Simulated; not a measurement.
# GaN: from ε₂ to the dielectric constant ε∞

GaN in the hexagonal space group P6₃mc, a = 3.180 Å and c = 5.166 Å. The program computed the response with PBE and spin–orbit coupling, from independent transitions between the bands, on a mesh of 9 × 9 × 5 k-points, with Gaussian lines of 0.17 eV full width. The field points along the optic axis.

All transitions between bands add to the electrons' share of the dielectric constant, ε∞, each weighted by the inverse of its energy.

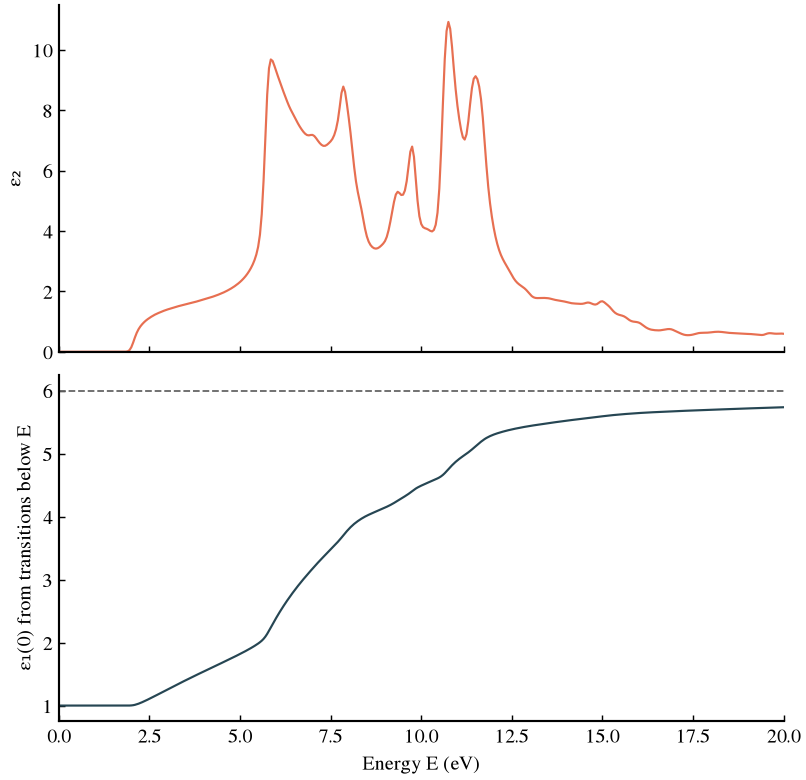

The lower curve adds up the transitions by ε₁(0) = 1 + (2/π) ∫ ε₂(E)/E dE, from zero to the energy on the axis. The dashed line marks where the run's own curve of ε₁ starts, 6.00. Half of what exceeds 1 is reached at 7.5 eV; transitions above 10 eV add 1.51. The integral ends at 5.73, so a small part comes from transitions beyond the plot. Weighted with E instead of 1/E, the same integral counts electrons: up to 20 eV it comes to 5.7 electrons for each GaN.

Without local fields ε∞ as a rule comes out larger than with them. Excitons are missing, so measured absorption is stronger near its onset. PBE as a rule gives too small a gap, and with it too large a dielectric constant.

Measured cost: 3 min on 4 threads of Intel Xeon Platinum 8488C (Sapphire Rapids), shared host (SCF and optical response, PBE, spin-orbit, GaN, 4 atoms, k-mesh 8×8×5, cutoff 420 eV, dense mesh 9×9×5).
